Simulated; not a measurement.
**Single-point calculation, with input and output: Mg4Se**

System: Mg4Se (P-3m1, 5 atoms in the cell).
Method: DFT, PBE, plane waves, PAW, no spin polarisation.

The structure was made by a generator, so it may or may not be a known phase. Figures and captions count atoms from 1; the log counts them from 0 in places.

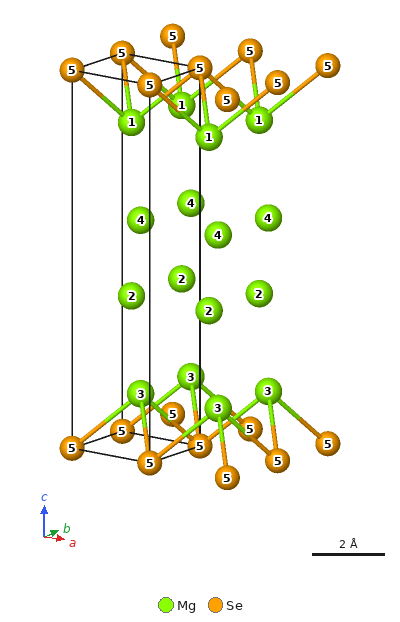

**Figure 1.** The structure (ball-and-stick view of the cell of the calculation, repeated 2 × 2 × 1, seen at an oblique angle; atoms are numbered from 1 in the order of the input).

## Input file
```yaml
crystal:
  lattice:
    - [3.6187174059, 0.0, 0.0]
    - [-1.809358703, 3.1339012026, 0.0]
    - [0.0, 0.0, 10.7314943188]
  atoms:
    - { symbol: Mg, position: [0.3333333333, 0.6666666667, 0.8446811038] }
    - { symbol: Mg, position: [0.3333333333, 0.6666666667, 0.3859627259] }
    - { symbol: Mg, position: [0.6666666667, 0.3333333333, 0.1553188962] }
    - { symbol: Mg, position: [0.6666666667, 0.3333333333, 0.6140372741] }
    - { symbol: Se, position: [0.0, 0.0, 0.0] }
basis:
  ecutwfc: "29.4 Ry"
  ecutrho_ratio: 12
kpoints:
  mp_grid: { grid: [12, 12, 4] }
hamiltonian:
  xc: pbe
scf:
  occupations: { method: gaussian, width: 0.1 }
  eigensolver: { kind: davidson }
output:
  forces: true
  eigenvalues: true
  stress: true
```

Hardware: 1 thread of Arm Neoverse V2, 128 GiB of memory available, shared host.

Launch command:
```bash
dft run input.yaml --threads 1 --pin off --max-ram 2560MiB --backend cpu --events-out ev --progress --plain --runs-dir out
```

## Log
```
Warning: basis.ecutwfc = 400.00737781602356 eV is below the records' recommended 420 eV, and the density's cutoff is lower with it unless basis.ecutrho_ratio is high enough to keep the records' density cutoff: compare with a run at a higher cutoff
Engine: dft, aarch64-unknown-linux-gnu
Pseudopotentials: kind: paw
Pseudopotential: Mg, paw, valence charge 10, recommended cutoff 420 eV (normal), Mg.paw
Pseudopotential: Se, paw, valence charge 16, recommended cutoff 420 eV (normal), Se.paw
Functional definition: PBE
  parameter kappa = 0.804
  parameter beta = 0.06672455060314922
  exchange = pbe_x(kappa = kappa, mu = beta*pi^2/3)
  correlation = pbe_c(beta = beta)
Crystal: 5 atoms, lattice volume = 121.703 Å³
Basis set: ecut = 400.00737781602356 eV, 2189 PW (Γ), exchange–correlation on 90×90×250 points (8 copies of the dense FFT grid, shifted against one another)
Bands: 34, of which v1, the nominal top of the filled ones, is band 28 counted from 1 (27 counted from 0)
Symmetry: 12 space group operations
Space group: P-3m1 (ITA 164), of the structure as read, at distance tolerance 5.0e-5 Å
k-points: 69 of 576
Non-local potential: Mg, projectors of the file, l = 0: 3, l = 1: 2, l = 2: 1
Non-local potential: Se, projectors of the file, l = 0: 2, l = 1: 2, l = 2: 3, l = 3: 1
PAW form: soft (Blöchl's): semilocal exchange-correlation on the pseudo side does not see the compensation charge
PAW one-centre angular grid: Mg, 110 points (default); XC on 64 Gauss nodes
PAW one-centre angular grid: Se, 590 points (default); XC on 64 Gauss nodes
Initial density: superposition of atomic densities (neutral atoms: chi_scale 0, normalization atom), corrected by the library's trained network
Initial wavefunctions: pseudopotential atomic-orbital guess
Functional: x = pbe(κ = 0.804, μ = 0.2195149727645171), c = pbe(β = 0.06672455060314922)
SCF iter   1: F=—  HF=-13165.819811 eV  |F-HF|=—  |Δ(HF+E_count)|=         —  Δρ=1.42e-3  dr2=9.52e-3  ethr=1.77e-3  ⟨swp⟩=12.8  Hψ=10824  notcnv=4
preconditioner: auto → Resta (q_TF=auto, 2.397 Å⁻¹)  ε∞=4.8  [insulator: Δε(μ)=0.107 eV  Ē_g=5.959 eV  σ=0.100 eV  W_gap=0.55  n_scr=38 (ndim 8)  ℏωp=11.7 eV  f_vac=0.000  D(μ)=1.29/eV (n_scr^D=4)  ε∞_Penn≈4.8]
SCF iter   2: F=—  HF=-13165.819143 eV  |F-HF|=—  |Δ(HF+E_count)|=   6.68e-4  Δρ=8.87e-4  dr2=2.05e-3  ethr=1.70e-5  ⟨swp⟩=4.3  Hψ=5038  notcnv=0  defer=53
SCF iter   3: F=—  HF=-13165.818956 eV  |F-HF|=—  |Δ(HF+E_count)|=   1.86e-4  Δρ=3.19e-4  dr2=3.15e-4  ethr=3.65e-6  ⟨swp⟩=3.1  Hψ=4498  notcnv=0  defer=3
automatic band count: iteration 3 solves 33 bands in place of 34: the levels show a gap, and the empty bands left out lie too high to hold charge; the band table lists the bands solved (type scf.n_extra_bands for more)
iter 4 solved again at ethr=1.84e-8 eV; its pass at ethr=5.62e-7 eV (dr2=1.03e-5 eV) is discarded
SCF iter   4: F=—  HF=-13165.818934 eV  |F-HF|=—  |Δ(HF+E_count)|=   2.26e-5  Δρ=8.10e-5  dr2=1.11e-5  ethr=1.84e-8  ⟨swp⟩=4.0  Hψ=10371  notcnv=0  defer=1
SCF iter   5: F=—  HF=-13165.818925 eV  |F-HF|=—  |Δ(HF+E_count)|=   8.34e-6  Δρ=3.71e-5  dr2=1.70e-6  ethr=1.84e-8  ⟨swp⟩=4.0  Hψ=5117  notcnv=0  defer=1
SCF iter   6: F=-13165.818926 eV  HF=-13165.818926 eV  |F-HF|=3.86e-8  |Δ(HF+E_count)|=   6.05e-7  Δρ=8.65e-6  dr2=6.36e-8  ethr=3.04e-9  ⟨swp⟩=3.4  Hψ=5177  notcnv=0
SCF 1 converged in 6 iterations: F = -13165.818926 eV  dr2 = 6.36e-8
  Residual-converged pass: ⟨swp⟩=4.0  Hψ=6326  notcnv=0  max |occ|·‖R‖ = 6.7e-6 eV (tolerance 6.7e-6 eV)  dr2=6.51e-8  dr2_onsite=4.95e-8  max |Δocc| = 9.5e-9
  greatest PAW one-centre occupation: 1.000 electrons in one spin orbital (limit 2), on the Mg atom at site 3 (counted from 0), in its partial waves of l = 0
SCF converged after 6 iterations
Free energy (F): -13165.818926 eV
Harris-Foulkes:  -13165.818926 eV  (|F-HF|=3.86e-8)
Internal energy: -13165.812400 eV  (E = F + TS)
E sigma→0 (E₀):  -13165.815663 eV
Entropy (-TS):   -0.006525 eV (-1.305 meV/atom)
Fermi energy:    5.883896 eV
--- Per-component energies (eV) ---
  E_band       = -1849.010066
  E_kinetic    = 419.989371
  E_local      = -10239.955360  (includes V_loc(G=0)·N_el)
  E_nonlocal   = -214.000997
  E_hartree    = 4163.028877
  E_xc         = -218.627364
  E_vxc        = -245.835354  (∫ρ·V_xc dr)
  E_paw        = -3081.822704  (= ΣΔE_a)
  E_vpaw       = 104.747282  (= ΣTr[D̂ρ^β])
  E_aug_tail   = 0.000007  (compensation charges beyond the density's cutoff)
  E_ewald      = -3994.424230
  E_smearing   = -0.006525  (= −TS)
  E_closure    = -0.000000  (closes the sum)
  Σ components = -13165.818926   (vs F -13165.818926, Δ=0.00e0)
--- Forces (eV/Å), atoms counted from 1 ---
  atom   1  Mg    -0.00000000    -0.00000000    -0.00037705
  atom   2  Mg    -0.00000000    -0.00000000    -0.00043796
  atom   3  Mg     0.00000000     0.00000000     0.00037705
  atom   4  Mg     0.00000000     0.00000000     0.00043796
  atom   5  Se     0.00000000     0.00000000     0.00000000
  max |Σ_I F_I| component: 8.10e-18 eV/Å
--- Stress (GPa, compression-positive) ---
        0.016765       0.000000       0.000000
        0.000000       0.016765      -0.000000
        0.000000      -0.000000       0.005012
  P = ⅓ Tr σ = 0.0128 GPa (0.128 kbar)
--- Band table (eV; the first three rows and the last of 69) ---
  k-point 0: bands = ["-70.4406", "-70.4405", "-70.2603", "-70.2591", "-41.6454", "-41.6343", "-41.6343", "-41.5829", "-41.5829", "-37.2008", "-37.2008", "-37.2007", "-37.2007", "-37.1797", "-37.1780", "-37.0189", "-37.0189", "-37.0157", "-37.0157", "-37.0082", "-36.9963", "-8.1818", "-0.2692", "0.2646", "2.8833", "3.4895", "4.9482", "4.9482", "8.6226", "9.0072", "10.7456", "12.4919", "12.4919"]
  k-point 1: bands = ["-70.4406", "-70.4405", "-70.2603", "-70.2591", "-41.6454", "-41.6343", "-41.6343", "-41.5829", "-41.5829", "-37.2008", "-37.2008", "-37.2007", "-37.2007", "-37.1797", "-37.1780", "-37.0189", "-37.0189", "-37.0157", "-37.0157", "-37.0082", "-36.9963", "-8.1818", "-0.3913", "0.5652", "2.1511", "4.3357", "4.9482", "4.9482", "7.4512", "9.7971", "11.1732", "12.5014", "12.5014"]
  k-point 2: bands = ["-70.4406", "-70.4405", "-70.2603", "-70.2591", "-41.6454", "-41.6343", "-41.6343", "-41.5829", "-41.5829", "-37.2008", "-37.2008", "-37.2007", "-37.2007", "-37.1797", "-37.1780", "-37.0189", "-37.0189", "-37.0157", "-37.0157", "-37.0082", "-36.9963", "-8.1817", "-0.4698", "0.9968", "1.5374", "4.9482", "4.9482", "5.0937", "6.5808", "9.9950", "11.8859", "12.5113", "12.5113"]
  k-point 68: bands = ["-70.4402", "-70.4402", "-70.2594", "-70.2594", "-41.6447", "-41.6347", "-41.6347", "-41.5822", "-41.5822", "-37.2052", "-37.2047", "-37.2046", "-37.2046", "-37.1777", "-37.1777", "-37.0234", "-37.0217", "-37.0217", "-37.0183", "-37.0009", "-37.0009", "-6.9224", "1.0958", "1.0958", "2.2481", "4.9259", "4.9259", "5.8099", "6.3790", "6.3790", "6.7277", "7.3118", "7.3118"]
```

## Summary

| quantity | value |
| --- | --- |
| outcome | converged |
| space group (tolerance 0.01 Å) | P-3m1 (164) |
| electrons treated | 56 |
| free energy | −13165.8189 eV |
| Fermi energy | 5.884 eV |
| gap on the k-point mesh | none (metallic) |
| pressure | 0.01 GPa |
| largest force (length of the vector) | under 0.001 eV/Å |
| wall time | 20 s |
| peak memory | 0.64 GiB |

Settings chosen away from the usual ones: scf.eigensolver.kind set to davidson; basis.ecutwfc set to 29.4 Ry (from 420); basis.ecutrho_ratio set to 12. These settings are looser than, or depart from, a standard set-up, so the numbers are not reference values for this system. Warnings of the run: the cutoff is below the recommended one.
